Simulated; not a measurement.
# LaMnSi₂: which moments are parallel?

LaMnSi₂, orthorhombic, space group Cmcm (No. 63). Collinear spins, PBE. Arrows show the moments; their direction in space is only a way to draw them. Other atoms are drawn small. Thin lines mark a cell that repeats in the calculation.

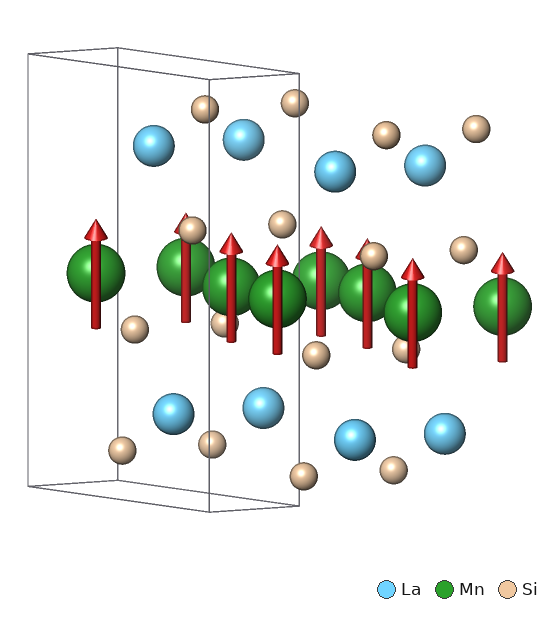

The Mn atoms carry 1.71 μB each, as the program attributes them to the atoms. All Mn moments point the same way: the order is ferromagnetic. One run doesn't tell whether another order has a lower energy.

Cost of the run (SCF, PBE, spin-polarised, LaMnSi2, 8 atoms, k-mesh 8×8×8, cutoff 420 eV): 57 s of wall time on 4 threads of Arm Neoverse V1, shared host.
